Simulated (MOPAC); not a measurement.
# C5H7N (1-methylpyrrole): PM6

Aim: the adiabatic ionisation energy of C5H7N (1-methylpyrrole) at PM6, from 2 runs. 

Program for the calculation: MOPAC 23.2.5.

4 further runs of the same task are left out: 4 set aside as unsound or not needed.

**The experiment to reproduce.**

From CRC Handbook of Chemistry and Physics, for the gas at 298.15 K: heat of formation 24.6 kcal/mol.

The runs below are set against these values where they give the same quantity.

## 1. The structure to begin with

The species is C5H7N (13 atoms), meant as a singlet with charge 0. As SMILES, `Cn1cccc1`. All atoms were displaced at random from a relaxed shape. The run starts from this shape.

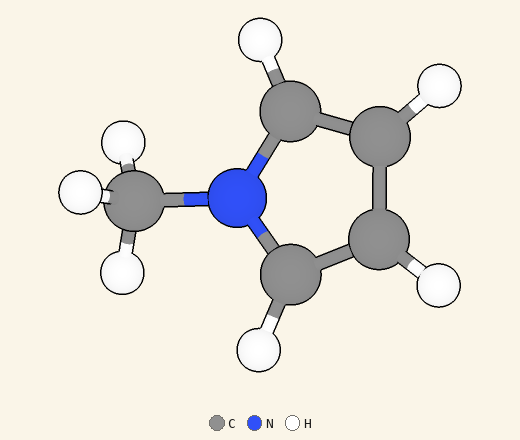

The structure, seen from a chosen angle (carbon grey, nitrogen blue, hydrogen white).

## 2. A structure relaxation at PM6

The input, input.mop:

```
PM6 CYCLES=300 MULLIK DISP GNORM=0.05 BONDS AUX(PRECISION=9) THREADS=1
optimise of C5H7N

C     -0.239363 +1    -0.793281 +1     1.681902 +1
N     -0.093213 +1    -0.203534 +1     0.347368 +1
C      0.422196 +1    -0.795060 +1    -0.741965 +1
C      0.491086 +1     0.123426 +1    -1.736322 +1
C      0.018101 +1     1.335387 +1    -1.246056 +1
C     -0.351073 +1     1.121047 +1     0.068100 +1
H      0.650112 +1    -0.684475 +1     2.289274 +1
H     -0.458772 +1    -1.855663 +1     1.555345 +1
H     -1.074885 +1    -0.321220 +1     2.184079 +1
H      0.691934 +1    -1.863707 +1    -0.688567 +1
H      0.843868 +1    -0.085853 +1    -2.749704 +1
H     -0.104352 +1     2.260880 +1    -1.776708 +1
H     -0.763464 +1     1.790403 +1     0.819457 +1
```

Launch:

```bash
mopac input.mop
```

input.out:

```text
MOPAC v23.2.5
PM6 CALCULATION RESULTS
[...]
 *  GNORM      - EXIT WHEN GRADIENT NORM DROPS BELOW 0.050
[...]
           Empirical Formula: C5 H7 N  =    13 atoms
      MOLECULAR POINT GROUP   :   Cs
[...]
 CYCLE:     1 TIME:   0.008 TIME LEFT:  2.00D  GRAD.:   164.931 HEAT:  31.64240
[...]
 CYCLE:    42 TIME:   0.008 TIME LEFT:  2.00D  GRAD.:     0.031 HEAT:  24.96466
[...]
     SCF FIELD WAS ACHIEVED
[...]
                              SUM =         24.96466 KCAL/MOL = FINAL HEAT OF FORMATION
          TOTAL ENERGY            =       -886.35206 EV
          ELECTRONIC ENERGY       =      -3661.72983 EV
          CORE-CORE REPULSION     =       2775.37777 EV
          COSMO AREA              =        124.66 SQUARE ANGSTROMS
          COSMO VOLUME            =        112.86 CUBIC ANGSTROMS
          GRADIENT NORM           =          0.03131          =       0.00868 PER ATOM
          IONIZATION POTENTIAL    =          8.714890 EV
          HOMO LUMO ENERGIES (EV) =         -8.715  1.312
          NO. OF FILLED LEVELS    =         16
          MOLECULAR WEIGHT        =         81.1170         POINT GROUP:  Cs
[...]
                             CARTESIAN COORDINATES
   1    C       -0.262370223    -0.811509995     1.696985751
   2    N       -0.077871243    -0.189530091     0.382777589
   3    C        0.443407583    -0.827826140    -0.745467294
   4    C        0.491255486     0.116900173    -1.774664143
   5    C       -0.001455084     1.348040953    -1.261036966
   6    C       -0.347114570     1.147286645     0.078451744
   7    H        0.646169935    -0.699455943     2.317812950
   8    H       -0.477887383    -1.889989167     1.598177075
   9    H       -1.106197809    -0.349374135     2.239017533
  10    H        0.730918833    -1.859981269    -0.754005289
  11    H        0.835475317    -0.053012558    -2.773809430
  12    H       -0.091700038     2.264120389    -1.807209352
  13    H       -0.750071758     1.840156270     0.789551119
[...]
              NET ATOMIC CHARGES AND DIPOLE CONTRIBUTIONS
  ATOM NO.   TYPE          CHARGE      No. of ELECS.   s-Pop       p-Pop
    1          C          -0.329441        4.3294     1.08856     3.24088
    2          N          -0.030839        5.0308     1.42465     3.60619
    3          C          -0.166436        4.1664     1.10435     3.06208
    4          C          -0.211922        4.2119     1.09895     3.11297
    5          C          -0.211851        4.2119     1.09895     3.11291
    6          C          -0.166494        4.1665     1.10435     3.06214
    7          H           0.161723        0.8383     0.83828
    8          H           0.164441        0.8356     0.83556
    9          H           0.164423        0.8356     0.83558
   10          H           0.159550        0.8405     0.84045
   11          H           0.153642        0.8464     0.84636
   12          H           0.153630        0.8464     0.84637
[...]
 DIPOLE           X         Y         Z       TOTAL
 POINT-CHG.    -0.364    -1.130     2.359     2.640
 HYBRID        -0.051    -0.156     0.324     0.363
 SUM           -0.415    -1.286     2.682     3.003
[...]
 * JOB ENDED NORMALLY *
[...]
```

It took 0.22 s on 1 thread of Arm Neoverse N1, shared host.

The path in brief:

| step | energy from the first frame kept (eV) | largest force (eV/Å) |
| --- | --- | --- |
| 0 | 0.0000 | 4.3703 |
| 2 | -0.1699 | 2.7674 |
| 4 | -0.2656 | 0.8824 |
| 6 | -0.2789 | 0.5019 |
| 8 | -0.2849 | 0.1731 |
| 10 | -0.2878 | 0.1879 |
| 12 | -0.2886 | 0.0794 |
| 14 | -0.2888 | 0.0490 |
| 16 | -0.2889 | 0.0264 |
| 18 | -0.2890 | 0.0253 |
| 20 | -0.2892 | 0.0142 |
| 22 | -0.2892 | 0.0120 |
| 24 | -0.2893 | 0.0099 |
| 26 | -0.2893 | 0.0137 |
| 28 | -0.2894 | 0.0084 |
| 30 | -0.2895 | 0.0070 |
| 32 | -0.2896 | 0.0041 |
| 34 | -0.2896 | 0.0021 |
| 36 | -0.2896 | 0.0034 |
| 38 | -0.2896 | 0.0016 |
| 40 | -0.2896 | 0.0016 |
| 41 | -0.2896 | 0.0007 |

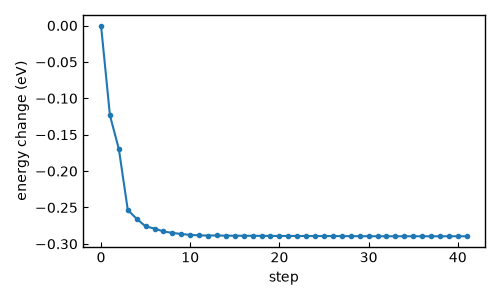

Energy along the run.

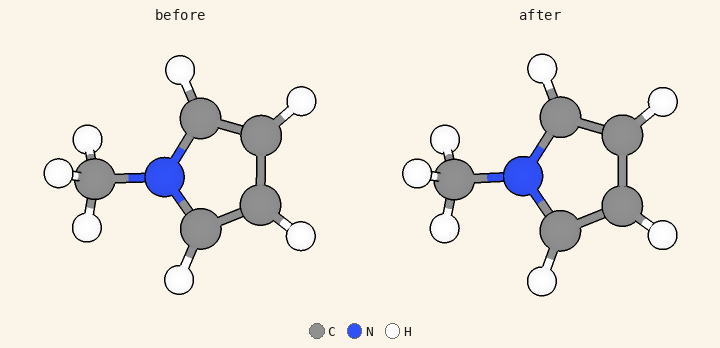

Before and after, at one scale.

After the run. Bond lengths: C1–N2 1.466 Å, N2–C3 1.397 Å, C3–C4 1.398 Å, C4–C5 1.422 Å, N2–C6 1.397 Å, C5–C6 1.398 Å, C1–H7 1.106 Å, C1–H8 1.104 Å, C1–H9 1.104 Å, C3–H10 1.071 Å, C4–H11 1.070 Å, C5–H12 1.070 Å, C6–H13 1.071 Å. Some angles: C1–N2–C3 125.3°, C1–N2–C6 125.2°, C3–N2–C6 109.5°, N2–C3–C4 107.4°, C3–C4–C5 107.9°, C4–C5–C6 107.9°, N2–C6–C5 107.4°, N2–C1–H7 110.9°, N2–C1–H8 111.0°, N2–C1–H9 111.0°.

## 3. The doublet cation: a structure relaxation at PM6

The input, input.mop:

```
PM6 DISP GNORM=0.05 UHF CHARGE=1 CYCLES=300 AUX(PRECISION=6) THREADS=1
optimise of C5H7N

C     -0.262370 1    -0.811510 1     1.696986 1
N     -0.077871 1    -0.189530 1     0.382778 1
C      0.443408 1    -0.827826 1    -0.745467 1
C      0.491255 1     0.116900 1    -1.774664 1
C     -0.001455 1     1.348041 1    -1.261037 1
C     -0.347115 1     1.147287 1     0.078452 1
H      0.646170 1    -0.699456 1     2.317813 1
H     -0.477887 1    -1.889989 1     1.598177 1
H     -1.106198 1    -0.349374 1     2.239018 1
H      0.730919 1    -1.859981 1    -0.754005 1
H      0.835475 1    -0.053013 1    -2.773809 1
H     -0.091700 1     2.264120 1    -1.807209 1
H     -0.750072 1     1.840156 1     0.789551 1
```

Launch:

```bash
mopac input.mop
```

input.out (excerpt; [...] marks lines left out):

```text
MOPAC v23.2.5
PM6 CALCULATION RESULTS
[...]
 *  GNORM      - EXIT WHEN GRADIENT NORM DROPS BELOW 0.050
[...]
           Empirical Formula: C5 H7 N  =    13 atoms
      MOLECULAR POINT GROUP   :   Cs
[...]
 CYCLE:     1 TIME:   0.008 TIME LEFT:  2.00D  GRAD.:   135.108 HEAT:  216.1204
[...]
 CYCLE:    42 TIME:   0.000 TIME LEFT:  2.00D  GRAD.:     0.035 HEAT:  210.3764
[...]
     SCF FIELD WAS ACHIEVED
[...]
                              SUM =        210.37639 KCAL/MOL = FINAL HEAT OF FORMATION
          TOTAL ENERGY            =       -878.31172 EV
          ELECTRONIC ENERGY       =      -3632.13550 EV
          CORE-CORE REPULSION     =       2753.82378 EV
          COSMO AREA              =        126.41 SQUARE ANGSTROMS
          COSMO VOLUME            =        114.56 CUBIC ANGSTROMS
          GRADIENT NORM           =          0.03544          =       0.00983 PER ATOM
          IONIZATION POTENTIAL    =         15.318956 EV
          ALPHA SOMO LUMO (EV)    =        -15.319 -5.557
          BETA  SOMO LUMO (EV)    =        -15.671 -7.352
          NO. OF ALPHA ELECTRONS  =         16
          NO. OF BETA  ELECTRONS  =         15
          MOLECULAR WEIGHT        =         81.1170         POINT GROUP:  Cs
[...]
                             CARTESIAN COORDINATES
[...]
              NET ATOMIC CHARGES AND DIPOLE CONTRIBUTIONS
  ATOM NO.   TYPE          CHARGE      No. of ELECS.   s-Pop       p-Pop
    1          C          -0.369924        4.3699     1.10098     3.26895
    2          N           0.004318        4.9957     1.43586     3.55982
    3          C           0.064825        3.9352     1.16672     2.76846
    4          C          -0.133683        4.1337     1.12971     3.00397
    5          C          -0.144007        4.1440     1.12828     3.01573
    6          C           0.065785        3.9342     1.16643     2.76779
    7          H           0.212367        0.7876     0.78763
    8          H           0.209840        0.7902     0.79016
    9          H           0.210004        0.7900     0.79000
   10          H           0.218280        0.7817     0.78172
   11          H           0.221760        0.7782     0.77824
   12          H           0.222733        0.7773     0.77727
[...]
                    (S**2)  =    0.816079
[...]
 * JOB ENDED NORMALLY *
[...]
```

It took 0.28 s on 1 thread of Arm Neoverse N1, shared host.

Steps, from the record of the run:

```csv
step,energy from the first frame kept (eV),largest force (eV/Å)
0,0.0000,3.5508
2,-0.2257,0.6885
4,-0.2418,0.4421
6,-0.2461,0.2448
8,-0.2477,0.2026
10,-0.2486,0.1158
12,-0.2486,0.0864
14,-0.2489,0.0546
16,-0.2490,0.0068
18,-0.2490,0.0048
20,-0.2490,0.0037
22,-0.2490,0.0093
24,-0.2491,0.0052
26,-0.2491,0.0027
28,-0.2491,0.0019
30,-0.2491,0.0016
32,-0.2491,0.0050
34,-0.2491,0.0024
36,-0.2491,0.0018
38,-0.2491,0.0032
40,-0.2491,0.0012
41,-0.2491,0.0007
```

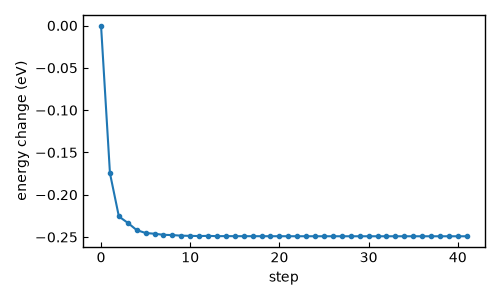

Energy along the run.

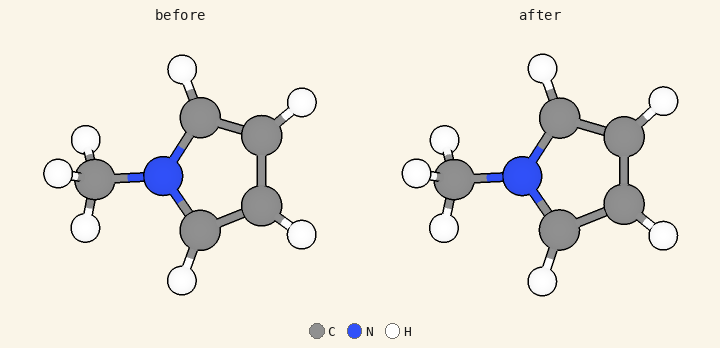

Before and after, at one scale.

After the run. Bond lengths: C1–N2 1.468 Å, N2–C3 1.389 Å, C3–C4 1.468 Å, C4–C5 1.365 Å, N2–C6 1.394 Å, C5–C6 1.464 Å, C1–H7 1.113 Å, C1–H8 1.111 Å, C1–H9 1.111 Å, C3–H10 1.089 Å, C4–H11 1.087 Å, C5–H12 1.087 Å, C6–H13 1.088 Å. Some angles: C1–N2–C3 125.6°, C1–N2–C6 125.4°, C3–N2–C6 109.0°, N2–C3–C4 107.6°, C3–C4–C5 107.9°, C4–C5–C6 107.9°, N2–C6–C5 107.6°, N2–C1–H7 111.2°, N2–C1–H8 111.9°, N2–C1–H9 111.9°.

## 4. Results

At PM6:

| quantity | value |
| --- | --- |
| run 1, PM6: total energy at the end | -32.57284 Eh |
| run 1, PM6: dipole moment | 3.00 D |
| run 1, PM6: HOMO energy | -8.71 eV |
| run 1, PM6: LUMO energy | 1.31 eV |
| run 1, PM6: HOMO–LUMO gap | 10.03 eV |
| run 1, PM6: heat of formation | 25.0 kcal/mol |
| doublet cation: total energy at the end | -32.27736 Eh |
| doublet cation: HOMO energy (over α and β) | -15.32 eV |
| doublet cation: LUMO energy (over α and β) | -7.35 eV |
| doublet cation: heat of formation | 210.4 kcal/mol |
| doublet cation: ⟨S²⟩ | 0.816 |
| adiabatic ionisation energy (to the doublet cation, no zero-point term) | 8.040 eV |

The adiabatic ionisation energy (to the doublet cation, no zero-point term) is 8.04 eV (185 kcal/mol). The optimisation (run 1, PM6) took 41 steps and changed the energy by -0.290 eV. The measured heat of formation at 298 K is 24.6 kcal/mol (CRC Handbook of Chemistry and Physics); the method is off by +0.3 kcal/mol. The optimisation (doublet cation) took 41 steps and changed the energy by -0.249 eV.
